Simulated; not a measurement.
Sr: single-point calculation

The run: single-point calculation of Sr (P-1, 2 atoms in the cell). Method and program: DFT LDA, scalar-relativistic, plane waves, PAW, no spin polarisation.

The structure derives from an entry of the Crystallography Open Database. Figures and captions count atoms from 1; the log counts them from 0 in places.

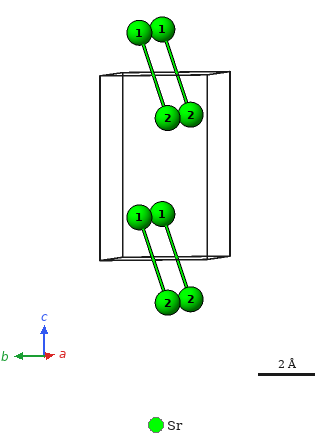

Figure 1. The structure as given in the input (ball-and-stick view of the cell of the calculation, seen at an oblique angle; atoms are numbered from 1 in the order of the input). Near neighbours in the crystal (not all of them lie inside the picture): Sr has 1 Sr at 3.36 Å.

### Input
```yaml
crystal:
  lattice:
    - [4.1024545175, 0.0, 0.0]
    - [-2.0512272588, 3.55282983, 0.0]
    - [0.0, 0.0, 6.7154259278]
  atoms:
    - { symbol: Sr, position: [0.1627037756, 0.6666666667, 0.2288546547] }
    - { symbol: Sr, position: [0.8372962244, 0.3333333333, 0.7711453453] }
basis:
  ecutwfc: 420
kpoints:
  mp_grid: { grid: [12, 12, 8] }
hamiltonian:
  xc: lda
scf:
  occupations: { method: gaussian, width: 0.15 }
output:
  forces: true
  stress: true
  eigenvalues: true
  write_density: true
  write_potential: true
  elf: true
  volumetric_format: npy
```

Launch command:
```bash
dft run input.yaml --threads 1 --pin off --max-ram 2048MiB --backend cpu --events-out ev --progress --plain --runs-dir out
```

### The program's output
```
Engine: dft, aarch64-unknown-linux-gnu
Pseudopotentials: kind: paw
Pseudopotential: Sr, paw, valence charge 10, recommended cutoff 420 eV (normal), Sr.paw
Functional definition: SPW92
  exchange = slater_x
  correlation = pw_c
Crystal: 2 atoms, lattice volume = 97.880 Å³
Basis set: ecut = 420 eV, 1919 PW (Γ)
Bands: 14, of which v1, the nominal top of the filled ones, is band 10 counted from 1 (9 counted from 0)
Symmetry: 2 space group operations
Space group: P-1 (ITA 2), of the structure as read, at distance tolerance 4.6e-5 Å
k-points: 580 of 1152
Non-local potential: Sr, projectors of the file, l = 0: 3, l = 1: 2, l = 2: 2
PAW form: soft (Blöchl's): semilocal exchange-correlation on the pseudo side does not see the compensation charge
PAW frozen core: Sr, regenerated for the run's functional, and the local potential with it (the file was generated under x = pbe(κ = 0.804, μ = 0.2195149727645171), c = pbe(β = 0.06672455060314922))
PAW one-centre angular grid: Sr, 110 points (default); XC on 64 Gauss nodes
Initial density: superposition of atomic densities (neutral atoms: chi_scale 0, normalization atom), corrected by the library's trained network
Initial wavefunctions: pseudopotential atomic-orbital guess
Functional: x = slater, c = lda
SCF iter   1: F=—  HF=-6888.313623 eV  |F-HF|=—  |Δ(HF+E_count)|=         —  Δρ=3.92e-3  dr2=1.61e-2  ethr=1.77e-3  ⟨swp⟩=8.0  Hψ=59310  notcnv=0
preconditioner: auto → Kerker (q_TF=auto, 2.094 Å⁻¹)  [metal: Δε(μ)=0.002 eV  Ē_g=2.302 eV  σ=0.150 eV  W_gap=0.01  n_scr=22 (ndim 8)  ℏωp=7.5 eV  f_vac=0.000  D(μ)=2.37/eV (n_scr^D=22)]
SCF iter   2: F=—  HF=-6888.312240 eV  |F-HF|=—  |Δ(HF+E_count)|=   1.38e-3  Δρ=2.07e-3  dr2=7.49e-3  ethr=8.05e-5  ⟨swp⟩=2.2  Hψ=16171  notcnv=0
SCF iter   3: F=—  HF=-6888.311392 eV  |F-HF|=—  |Δ(HF+E_count)|=   8.48e-4  Δρ=3.61e-4  dr2=1.41e-4  ethr=3.74e-5  ⟨swp⟩=2.3  Hψ=10500  notcnv=0
SCF iter   4: F=—  HF=-6888.311377 eV  |F-HF|=—  |Δ(HF+E_count)|=   1.55e-5  Δρ=1.46e-4  dr2=2.95e-5  ethr=7.06e-7  ⟨swp⟩=2.1  Hψ=12525  notcnv=0
SCF iter   5: F=—  HF=-6888.311375 eV  |F-HF|=—  |Δ(HF+E_count)|=   1.92e-6  Δρ=3.33e-5  dr2=1.73e-6  ethr=1.47e-7  ⟨swp⟩=2.1  Hψ=12896  notcnv=0
SCF iter   6: F=-6888.311375 eV  HF=-6888.311375 eV  |F-HF|=2.13e-8  |Δ(HF+E_count)|=   3.82e-7  Δρ=7.33e-6  dr2=5.79e-8  ethr=5.00e-10  ⟨swp⟩=10.4  Hψ=77389  notcnv=0
SCF 1 converged in 6 iterations: F = -6888.311375 eV  dr2 = 5.79e-8
  greatest PAW one-centre occupation: 0.988 electrons in one spin orbital (limit 2), on the Sr atom at site 1 (counted from 0), in its partial waves of l = 0
SCF converged after 6 iterations
Free energy (F): -6888.311375 eV
Harris-Foulkes:  -6888.311375 eV  (|F-HF|=2.13e-8)
Internal energy: -6888.283621 eV  (E = F + TS)
E sigma→0 (E₀):  -6888.297498 eV
Entropy (-TS):   -0.027754 eV (-13.877 meV/atom)
Fermi energy:    5.631397 eV
--- Per-component energies (eV) ---
  E_band       = -257.551289
  E_kinetic    = 485.639474
  E_local      = -1510.051778  (includes V_loc(G=0)·N_el)
  E_nonlocal   = 414.074248
  E_hartree    = 379.203847
  E_xc         = -339.434016
  E_vxc        = -318.748987  (∫ρ·V_xc dr)
  E_paw        = -5194.373676  (= ΣΔE_a)
  E_vpaw       = -86.867526  (= ΣTr[D̂ρ^β])
  E_aug_tail   = -0.000003  (compensation charges beyond the density's cutoff)
  E_ewald      = -1123.929987
  E_core_change = 0.588271  (= ΣΔE_core)
  E_smearing   = -0.027754  (= −TS)
  E_closure    = 0.000000  (closes the sum)
  Σ components = -6888.311375   (vs F -6888.311375, Δ=0.00e0)
--- Forces (eV/Å), atoms counted from 1 ---
  atom   1  Sr     0.22387152     0.40892217     0.65565541
  atom   2  Sr    -0.22387152    -0.40892217    -0.65565541
  max |Σ_I F_I| component: 0.00e0 eV/Å
--- Stress (GPa, compression-positive) ---
       -1.440344       0.962122       0.362490
        0.962122      -0.257282       0.663659
        0.362490       0.663659       2.501672
  P = ⅓ Tr σ = 0.2680 GPa (2.680 kbar)
--- Band table (eV; the first three rows and the last of 580) ---
  k-point 0: bands = ["-30.7216", "-30.6609", "-13.0762", "-12.6282", "-12.5967", "-12.5894", "-12.5395", "-12.4869", "1.8901", "4.5475", "5.9558", "7.2482", "7.9856", "8.2156"]
  k-point 1: bands = ["-30.7204", "-30.6621", "-13.0636", "-12.6316", "-12.5955", "-12.5897", "-12.5408", "-12.4973", "1.9613", "4.3564", "6.0720", "7.2563", "7.9913", "8.1455"]
  k-point 2: bands = ["-30.7174", "-30.6653", "-13.0302", "-12.6441", "-12.5921", "-12.5906", "-12.5442", "-12.5212", "2.1688", "3.9299", "6.2744", "7.2570", "8.0058", "8.0276"]
  k-point 579: bands = ["-30.6952", "-30.6549", "-12.9465", "-12.8271", "-12.7652", "-12.6950", "-12.6305", "-12.5598", "5.1146", "5.2943", "5.3325", "5.5378", "6.9907", "7.3566"]
```

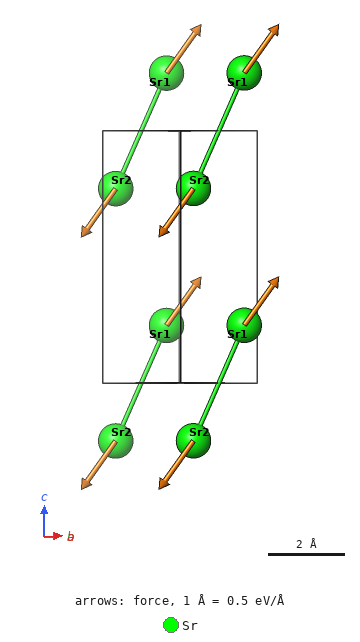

Figure 2. Forces on the atoms as orange arrows (ball-and-stick view of the cell of the calculation, seen at an oblique angle; atoms are numbered from 1 in the order of the input). The largest act on Sr1, Sr2 (0.80 eV/Å). The geometry is not a stationary point of this energy.

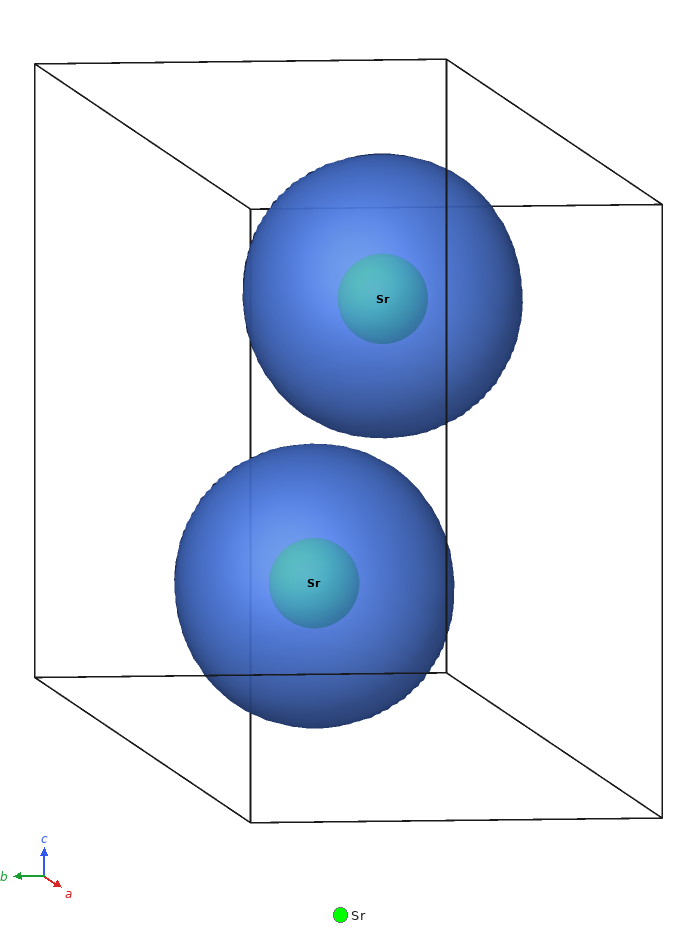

Figure 3. Isosurface of the valence pseudo-density at 0.1 e/Å³ (blue), seen at an oblique angle. Sticks mark near contacts. The outline is the cell set on symmetry axes. At this value the density breaks into separate islands; it holds about 80 % of the electrons treated as valence (semicore included). It is pinched off along the Sr–Sr (3.36 Å) contacts. On the grid the lowest density along these lines, outside the cores, is 0.07 e/Å³ (Sr–Sr, 3.36 Å). Core electrons are frozen (PAW), so the fields are smoothed inside the atomic spheres.

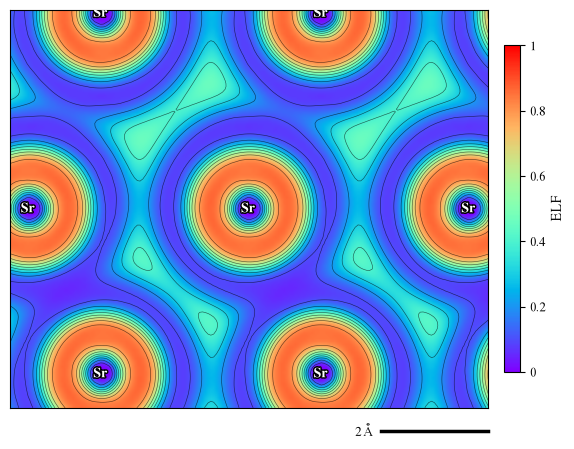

Figure 4. Electron localisation function on the (010) plane of the conventional cell. Sr–Sr (3.36 Å): the ELF is about 0.05 at the midpoint; no shared electron pair. The strong features right at Sr lie inside the PAW spheres (semicore, d or f shells) and say nothing about bonding.

### Key numbers

```json
{"quantity": "outcome", "value": "converged"}
{"quantity": "space group (tolerance 0.01 Å)", "value": "P-1 (2)"}
{"quantity": "electrons treated", "value": "20"}
{"quantity": "free energy", "value": "−6888.3114 eV"}
{"quantity": "Fermi energy", "value": "5.631 eV"}
{"quantity": "gap on the k-point mesh", "value": "none (metallic)"}
{"quantity": "pressure", "value": "0.27 GPa"}
{"quantity": "largest force (length of the vector)", "value": "0.804 eV/Å"}
{"quantity": "hardware", "value": "1 thread of Arm Neoverse V2, 24 GiB of memory available, shared host"}
{"quantity": "wall time", "value": "42 s"}
{"quantity": "peak memory", "value": "0.81 GiB"}
```
